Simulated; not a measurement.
# The substitutional impurity B_Si in SiC (F-43m) at charge 0, part 2 of 2

Wanted: the geometry of B_Si at charge 0 in SiC (F-43m), and the states that it brings. We take a cell of 54 host atoms with 1 Si taken out and 1 B put in.

Plane-wave PAW DFT, r2SCAN; relaxation and single points of a defect supercell.

So far: The starting structure; Relaxation, r2SCAN.

### Step 2. Relaxation, r2SCAN (continued)

Level of this step: plane-wave PAW DFT, r2SCAN; relaxation of all atoms of a defect supercell; PAW set soft_1.

Relaxation path:

```csv
step,energy less that of the first step (eV),largest force component (eV/Å)
1,0.0000,2.0846
2,-1.5563,1.2340
3,-2.0213,0.1730
4,-2.0211,0.1882
5,-2.0266,0.0520
6,-2.0272,0.0048
7,-2.0272,0.0021
8,-2.0272,0.0013
9,-2.0272,0.0011
10,-2.0272,0.0009
```

Relaxation step 4 was tried and not accepted.

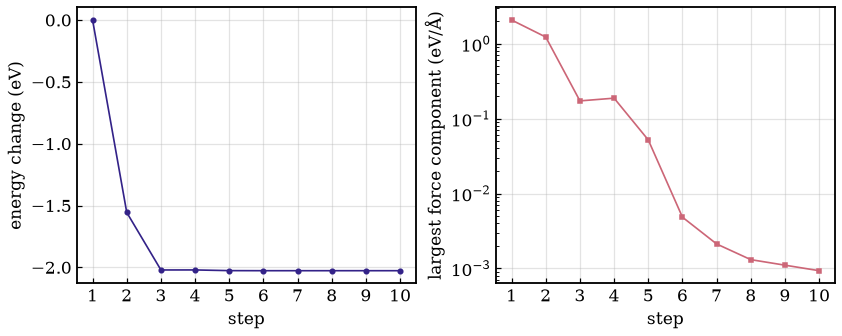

Energy and largest force along the relaxation.

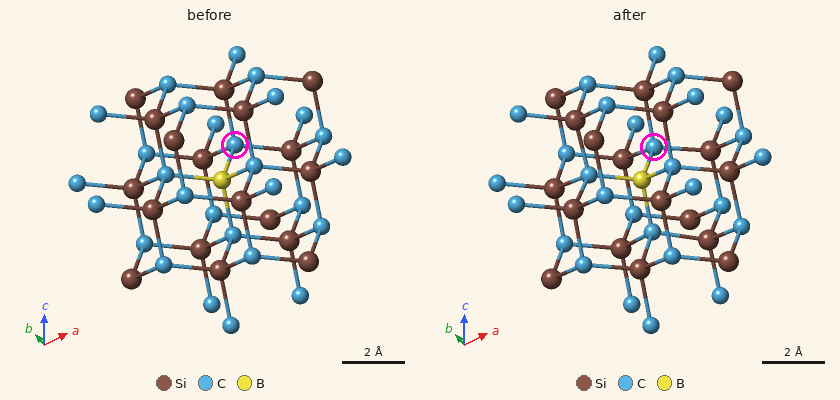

Before and after: the atoms that start within 5 Å of the centre. C36, which moves most, is ringed if it is among them.

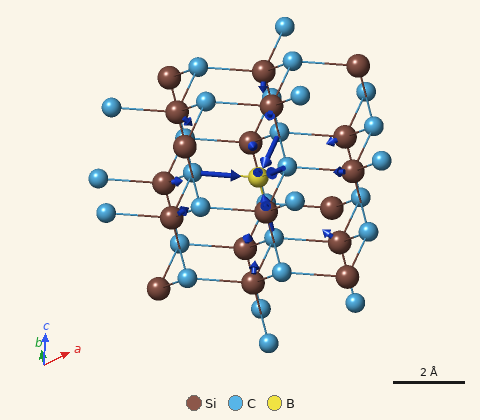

Displacements in the relaxation from the typed sites near the centre, exaggerated, the mean shift taken out; the longest in the cell stands for 0.12 Å.

The atoms that moved most (Å, from the sites as typed, ahead of the random displacement, the mean shift of all atoms taken out):

```csv
atom,dx,dy,dz,length
C36,-0.072,-0.070,-0.071,0.123
C18,-0.067,0.064,0.061,0.111
C34,0.060,0.064,-0.066,0.110
C30,0.055,-0.060,0.056,0.099
Si17,0.004,0.026,0.027,0.038
Si33,0.027,0.026,0.004,0.038
Si29,0.026,0.003,0.026,0.037
Si25,0.001,-0.025,0.026,0.036
```

The largest force component ends at 0.0009 eV/Å, within the tolerance of 0.02 eV/Å. The energy fell by 2.03 eV, counted from the randomly displaced start.

Neighbours of B35 at the end:

```csv
atom,distance (Å)
C36,1.737
C18,1.777
C34,1.778
C30,1.812
Si23,3.019
Si31,3.031
Si53,3.032
Si5,3.033
Si21,3.033
Si13,3.047
Si51,3.048
Si25,3.059
Si47,3.060
Si17,3.060
Si33,3.060
Si29,3.075
```

### Step 3. Single point

This run also reports how far each state near the gap is spread, and the spin density at the nuclei.

The input, q0_M1.point/input.yaml:

```yaml
crystal:
  checkpoint: "../q0_M1.relax.run"
  host: checkpoint
basis:
  ecutwfc: 500
  xc_grid: 2
hamiltonian:
  xc: r2scan
  pseudopotentials: { kind: paw, paw: { folder: soft_1 } }
kpoints:
  mp_grid: { grid: [2, 2, 2], shift: [0.5, 0.5, 0.5] }
magnetization:
  spin_polarized: true
  initial_magnetization: 1
  spin_locking: { lock_magnetization: hard }
scf:
  occupations: { method: fixed }
  max_iter: 60
output:
  forces: true
  eigenvalues: true
  charged_corrections:
    epsilon: 7.06
    static_epsilon: 10.43
    defect_position: [0.333333, 0.666667, 0.666667]
  eigenstates: { localisation: true }
  populations: true
  efg: {}
checkpoint:
  read: "../q0_M1.relax.run"
  write: "../q0_M1.point.run"
  compress: false
  write_wavefunctions: false
  write_every: 100000
```

Command:

```bash
$ dft run input.yaml --threads 4 --pin off --max-ram 7536MiB --backend cpu --events-out ev --progress --plain --runs-dir out
```

Numbers of over 12 decimals in the logs are rounded to 6 here.

The program printed:

```text
[...]
crystal.checkpoint: the structure is that of <dir>, a `relax` run, at its step 10: its result, under r2scan at a charge of 0 e; 54 atoms read, 0 with a starting moment; crystal.structure_sha256 for this input is
[...]
Crystal: 54 atoms, lattice volume = 558.142 Å³
Basis set: ecut = 500 eV, 14163 PW (Γ), exchange–correlation on 144×144×144 points (8 copies of the dense FFT grid, shifted against one another)
Bands: 162, of which v1, the nominal top of the filled ones, is band 108 counted from 1 (107 counted from 0)
Symmetry: 1 space group operations
[...]
k-points: 4 of 8 (time reversal used)
[...]
Stability of the state it starts from, as read at its close in the collinear treatment: not read, because the mixer in use, unlike msr1, does not test its closes by its own steps (another_mixer); its run was given moments
Starting moments: Σ|m| = 1 μB on 54 of 54 sites; this step starts from the density that it was given
[...]
SCF iter   1: F=—  HF=-23580.577044 eV  |F-HF|=—  |Δ(HF+E_count)|=         —  Δρ=6.15e-7 (↑5.63e-7 ↓6.15e-7)  dr2=4.57e-9  dr2_τ=2.00e-11  dr2_m=1.85e-11  M=1.000 μB ∫|m|=1.156 μB  β_m=1.20  ethr=6.73e-12  ⟨swp⟩=3.2  Hψ=3048  notcnv=0
[...]
SCF iter   2: F=-23580.577044 eV  HF=-23580.577044 eV  |F-HF|=6.11e-10  |Δ(HF+E_count)|=  5.75e-10  Δρ=4.60e-7 (↑4.45e-7 ↓4.60e-7)  dr2=2.60e-9  dr2_τ=9.01e-12  dr2_m=3.86e-12  M=1.000 μB ∫|m|=1.156 μB  ethr=2.13e-12  ⟨swp⟩=2.0  Hψ=1673  notcnv=0
SCF 1 converged in 2 iterations: F = -23580.577044 eV  dr2 = 2.60e-9
[...]
this state was not tested for a lower state beside it, because the mixer in use, unlike msr1, does not test its closes by its own steps (another_mixer; see scf.mixing.algorithm and scf.lower_state_search)
SCF converged after 2 iterations
Magnetization: 1.0000 μB (108.0000 up, 107.0000 down)
Absolute magnetization: 1.1592 μB (∫|ρ↑−ρ↓|, with the PAW one-centre terms)
[...]
Per-site moments (μB) at R_I (Å): [(0.000565851, 0.777532), (0.013972, 0.777532), (0.000448779, 0.776625), [... 51 left out ...]
Free energy (F): -23580.577044 eV
[...]
Internal energy: -23580.577044 eV  (E = F + TS)
E sigma→0 (E₀):  -23580.577044 eV
Fermi energy:    9.262566 (↑ 9.191700, ↓ 9.262566) eV
[...]
--- Forces (eV/Å), atoms counted from 1 ---
  atom   1  Si     0.00033949     0.00020358     0.00006596
  atom   2  C     -0.00026809     0.00009604    -0.00030731
  [... 2 atoms left out ...]
  atom   5  Si     0.00003021     0.00006433    -0.00006933
  [... 7 atoms left out ...]
  atom  13  Si     0.00014990    -0.00017864     0.00070349
  [... 3 atoms left out ...]
  atom  17  Si     0.00040753    -0.00018889     0.00047880
  atom  18  C      0.00046087    -0.00012336    -0.00091882
  [... 10 atoms left out ...]
  atom  29  Si    -0.00005043     0.00011937     0.00029415
  atom  30  C      0.00077722    -0.00057818    -0.00030088
  [... 2 atoms left out ...]
  atom  33  Si     0.00022178    -0.00013909     0.00073858
  atom  34  C      0.00008062    -0.00052428    -0.00031812
  atom  35  B     -0.00063762     0.00051382     0.00035736
  atom  36  C      0.00027850     0.00061690     0.00001638
  [... 18 atoms left out ...]
  max |Σ_I F_I| component: 1.93e-3 eV/Å
--- PAW observables at the nuclei: V_zz in 10²¹ V/m², potentials from the cell's mean, atoms counted from 1 ---
  [... 8 lines on atoms farther from the defect left out ...]
  atom   5  Si V_zz =    +0.749075   η = 0.6521   by run symmetry: allowed
            electrostatic potential = -1361.257818 V   contact ρ = 12851.059367 e/Å³   contact ρ_s (e/Å³): all electrons -0.091547, valence -0.087811
  [... 14 lines on atoms farther from the defect left out ...]
  atom  13  Si V_zz =    +0.842563   η = 0.9920   by run symmetry: allowed
[...]
atom  17  Si V_zz =    -1.154198   η = 0.7165   by run symmetry: allowed
[...]
atom  18  C  V_zz =    +0.480965   η = 0.9284   by run symmetry: allowed
[...]
atom  29  Si V_zz =    -1.199781   η = 0.7917   by run symmetry: allowed
[...]
atom  30  C  V_zz =    +0.858068   η = 0.3342   by run symmetry: allowed
[...]
atom  33  Si V_zz =    -1.155263   η = 0.7188   by run symmetry: allowed
[...]
atom  34  C  V_zz =    +0.492875   η = 0.8936   by run symmetry: allowed
[...]
atom  35  B  V_zz =    -0.354076   η = 0.9372   by run symmetry: allowed
[...]
atom  36  C  V_zz =    +0.239236   η = 0.6269   by run symmetry: allowed
[...]
--- Band table (eV; the first three rows and the last of 8) ---
[...]
[... further k-points left out ...]
--- Löwdin populations: 54 sites ---
  site symbol       q [e]    m [muB]
     0     Si      2.9475    -0.0031
     1      C      4.9631     0.0222
  [... 2 atoms left out ...]
     4     Si      2.9601    -0.0039
  [... 7 atoms left out ...]
    12     Si      2.9601    -0.0046
  [... 3 atoms left out ...]
    16     Si      2.9613    -0.0063
    17      C      4.7842     0.0794
  [... 10 atoms left out ...]
    28     Si      2.9606    -0.0074
    29      C      4.7855     0.0975
  [... 2 atoms left out ...]
    32     Si      2.9613    -0.0063
    33      C      4.7843     0.0798
    34      B      2.9106     0.0062
    35      C      4.7799     0.0673
  [... 18 atoms left out ...]
  spilling = 0.009799 (of n_electrons = 215.000000)
```

It took 50 s on 4 threads of Arm Neoverse V1, shared host; peak memory 2.7 GiB; 3.2 min of CPU time.

States next to the filling edge at the first k-point, on the run's own zero (eigenstates.tsv). The participation number counts the atoms that a state is spread over, of 54; bands count from 0.

```csv
spin,band,energy (eV),occupation,participation,largest share on,share
down,101,8.469,1.00,36.5,C36,0.05
down,102,8.487,1.00,36.8,C36,0.06
down,103,8.555,1.00,32.3,C36,0.08
down,104,8.673,1.00,40.4,C36,0.04
down,105,8.714,1.00,39.4,C30,0.05
down,106,9.263,1.00,34.2,C18,0.06
down,107,9.327,0.00,30.5,C30,0.09
down,108,12.105,0.00,49.5,Si3,0.03
down,109,12.108,0.00,49.4,Si1,0.03
down,110,12.129,0.00,49.4,Si9,0.03
down,111,12.861,0.00,50.4,Si11,0.03
up,102,8.397,1.00,37.1,C36,0.06
up,103,8.526,1.00,32.8,C36,0.08
up,104,8.607,1.00,40.7,C36,0.04
up,105,8.615,1.00,40.2,C30,0.04
up,106,9.180,1.00,35.9,C18,0.06
up,107,9.192,1.00,34.4,C30,0.07
up,108,12.097,0.00,49.5,Si3,0.03
up,109,12.102,0.00,49.4,Si1,0.03
up,110,12.122,0.00,49.4,Si9,0.03
up,111,12.853,0.00,50.5,Si15,0.03
up,112,12.866,0.00,50.4,Si49,0.03
```

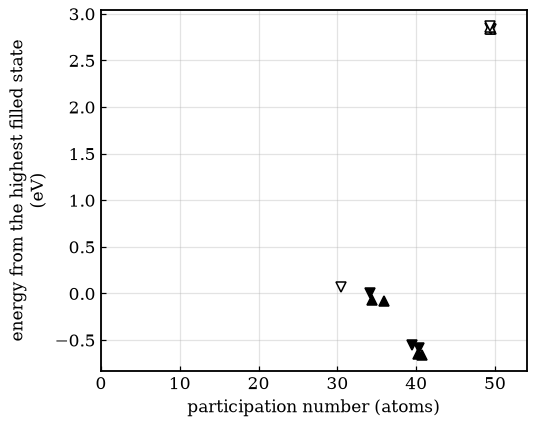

States next to the filling edge at the first k-point: energy against spread. Filled marks are occupied, open marks empty; triangles up and down are the spins.

Löwdin populations of the atoms near the centre, and their excess over far atoms of the same element, which can also hold differences between inequivalent host sites (the log counts sites from 0):

```csv
atom,distance from the centre (Å),electrons,excess
B35,0.03,2.911,-
C36,1.77,4.780,-0.177
C18,1.77,4.784,-0.173
C34,1.78,4.784,-0.173
C30,1.79,4.786,-0.172
Si17,3.04,2.961,0.012
Si33,3.04,2.961,0.012
Si29,3.04,2.961,0.011
```

The largest moments in the atoms' spheres: C30 0.06, C34 0.05, C18 0.05, C36 0.04, C20 0.03, C42 0.03 μB.

Contact couplings A = (2/3) μ0 ge μB gN μN ρs / (2S h), for each element's most abundant magnetic isotope:

```csv
atom,isotope,distance from the centre (Å),contact spin density (e/Å³),A (MHz)
C30,13C,1.79,0.0947,15.8
B35,11B,0.03,-0.0663,-14.1
Si25,29Si,3.05,-0.101,13.3
Si47,29Si,3.05,-0.101,13.3
Si29,29Si,3.04,-0.0979,12.9
Si21,29Si,3.05,-0.0919,12.1
Si5,29Si,3.04,-0.0915,12.1
Si33,29Si,3.04,-0.0875,11.5
Si17,29Si,3.04,-0.0873,11.5
Si51,29Si,3.05,-0.0872,11.5
```

From the caveats of place-levels on the r2SCAN run of this state at a 2×2×2 shifted mesh, each cut to its opening words:

- charge 0 (1 μB): filled levels lie above empty ones at the fixed electron count
- charge 0 (1 μB): flagged: stability check not made

### Step 4. Summary of results

* charge: 0
* total moment: 1.00 μB, locked in the input
* energy gained in the first finished relaxation of this state as set up: 2.03 eV, from the randomly displaced start
* largest displacement from the ideal sites: 0.12 Å
* neighbours of B35: C 1.74, C 1.78, C 1.78, C 1.81, Si 3.02, Si 3.03, Si 3.03, Si 3.03, Si 3.03, Si 3.05, Si 3.05, Si 3.06, Si 3.06, Si 3.06 Å
* move of B35 off its site: 0.03 Å
* states at the filling edge: highest filled above lowest empty
* largest moment in an atom's sphere: 0.06 μB on C30

In words: At charge 0 the cell relaxes by 2.03 eV from its start (a figure that depends in part on that start) in its first finished relaxation; after the last one (r2SCAN) atoms stand up to 0.12 Å from the ideal sites. place-levels (r2SCAN) holds charge 0 at 1 μB, and puts (+1/0) at -0.03 eV (with band filling) and (0/−1) at 0.20 eV above the valence top, with a gap of 1.71 eV. The energy fell by 2.027 eV from the randomly displaced start; against the sites as typed, C36 ends farthest off, by 0.12 Å, once the mean shift is taken out. Under r2SCAN at a 2×2×2 shifted mesh, the highest filled level lies above the lowest empty one, over k-points or spin channels, which fixed occupations don't describe. Under r2SCAN the spin or a carrier reads as spread out; as far as it is, those hyperfine couplings shrink as the cell grows and aren't those of a centre alone. What this leaves open: r2SCAN makes the gap too small and tends to spread out bound carriers.

[Logs are printed without paths, hosts, clocks, repeated set-up lines and the standing remarks that a program may print on its own settings, such as how far it seeks lower states.]

[Hosts, paths, dates, database ids (printed as entryN), source tags and the programs' standing remarks are cut or masked in the printed files.]

[A defect's name tells the site on which it was built; relaxed atoms can leave that site.]

[For some hosts the program warned that the k-mesh of the response run may be too coarse for force constants and the static dielectric constant; such warnings are not shown here.]
